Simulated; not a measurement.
# SiNH (singlet): trial inputs and their diagnosis at scale of all distances = 1.769

2 inputs are run for SiNH (singlet) as typed; the log has to tell whether the result can be used and what must change.

Method: the settings change from run to run; program: unnamed code, Gaussian basis.

17 further runs of the same task are left out: 3 for a known fault of the program, 13 that didn't finish, 1 set aside as unsound or not needed.

### Step 1. The system

The geometry derives from a PBE0/def2-TZVP stationary point (not a proven minimum). All distances are scaled together.

3 atoms, charge 0, spin multiplicity 1.

Atoms are counted from 1 here; the program's logs count them from 0.

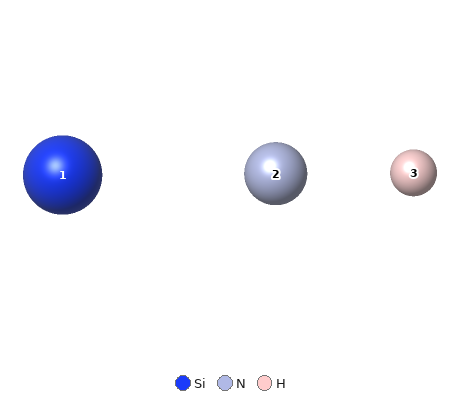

The geometry (silicon blue, nitrogen light blue, hydrogen pink); atoms are numbered from 1 in the order of the file.

As a file:

```xyz
3
charge 0, multiplicity 1
Si    0.0000    0.0000    2.4123
N     0.0000    0.0000   -0.3220
H     0.0000    0.0000   -2.0903
```

### Step 2. Input 1

Input file in.yaml:

```yaml
crystal:
  periodic: [false, false, false]
  atoms:
    - {symbol: Si, position_ang: [0.000000, 0.000000, 2.412261]}
    - {symbol: N, position_ang: [0.000000, 0.000000, -0.321970]}
    - {symbol: H, position_ang: [0.000000, 0.000000, -2.090291]}
basis:
  gaussian: {orbitals: def2-TZVP}
correlation: {active_space: {window: {electrons: 2, orbitals: 2}, places: [1, 2]}}
```

Launch:

```console
dft run in.yaml --threads 1 --pin off --events-out ev --progress --plain --max-ram 2393MiB
```

What it wrote:

```text
Error: invalid value for `correlation.active_space`: name one of window, places and ras
```

Wall time 0.05 s (1 thread of Intel Xeon at 2.50GHz, shared host).

Diagnosis: The run was refused. The active space is defined twice. Cure: keep one definition.

### Step 3. Input 2

Input file in.yaml:

```yaml
crystal:
  periodic: [false, false, false]
  atoms:
    - {symbol: Si, position_ang: [0.000000, 0.000000, 2.412261]}
    - {symbol: N, position_ang: [0.000000, 0.000000, -0.321970]}
    - {symbol: H, position_ang: [0.000000, 0.000000, -2.090291]}
basis:
  gaussian: {orbitals: STO-3G}
magnetization: {spin_polarized: false}
correlation: {method: ccsd_t, frozen_orbitals: {Si: 20}}
scf: {lower_state_search: off}
output: {forces: true}
```

Same command.

What it wrote:

```text
Functional definition: HF
  name "HF"
  cite "Fock, Z. Phys. 61, 126 (1930) doi:10.1007/BF01340294"
  parent pbe
  exchange = exact_x
  correlation = 0
these checks for a lower state are left out or cut short: starts, cluster_reference, orbital_swaps, neighbouring_geometries, increment
Error: "frozen_orbitals" has no count for N
```

Run time: 0.14 s. Hardware: 1 thread of Intel Xeon at 2.50GHz, shared host.

What is wrong: The run was refused. The frozen-orbital counts are incomplete or too large. Cure: leave frozen_orbitals out, or give each element a count that its core has.

### Step 4. How the runs ended

```csv
input,level,ended,cause,time
1,"CASSCF(2,2)/def2-TZVP",refused,the active space is defined twice,0.05 s
2,CCSD(T) on RHF/STO-3G,refused,the frozen-orbital counts are incomplete or too large,0.14 s
```

2 refused.
